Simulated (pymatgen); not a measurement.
# Powder pattern of CdCu₂GeSe₄

CdCu₂GeSe₄ (space group I4̄2m, No. 121); a = 5.748 Å and c = 11.053 Å. The X-ray powder pattern was calculated from the crystal structure from 0° to 45° for X-rays of 1.2398 Å (kinematic theory, neutral, spherical atoms, the atoms at rest). Lines under 0.5 % of the strongest are left out.

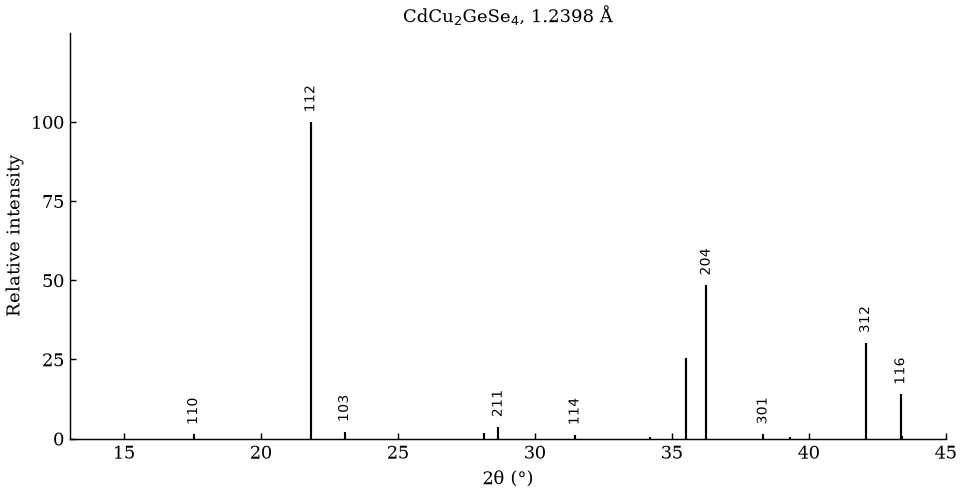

The strongest line is (112) at 2θ = 21.83°, which by Bragg's law belongs to a spacing of 3.274 Å. The next strongest, (204) at 36.26°, reaches 48 % of it. The first line, (110) at 17.55°, comes from the widest-spaced planes that reflect noticeably, 4.065 Å apart. For every line h + k + l is even: the cell is body-centred, and the other reflections cancel. Four lines reach a fifth of the strongest: (112), (220), (204) and (312).

The nine strongest lines:

| 2θ (°) | d (Å) | hkl | planes | relative intensity |
| --- | --- | --- | --- | --- |
| 21.83 | 3.274 | 112 | 8 | 100 |
| 23.06 | 3.102 | 103 | 8 | 2 |
| 28.14 | 2.550 | 202 | 8 | 2 |
| 28.67 | 2.504 | 211 | 16 | 4 |
| 35.52 | 2.032 | 220 | 4 | 26 |
| 36.26 | 1.992 | 204 | 8 | 48 |
| 38.34 | 1.888 | 301 | 8 | 1 |
| 42.08 | 1.727 | 312 | 16 | 30 |
| 43.36 | 1.678 | 116 | 8 | 14 |

The run (pymatgen, X-ray powder pattern, CdCu2GeSe4) took 1.5 s on 1 thread of Arm Neoverse V1, shared host.
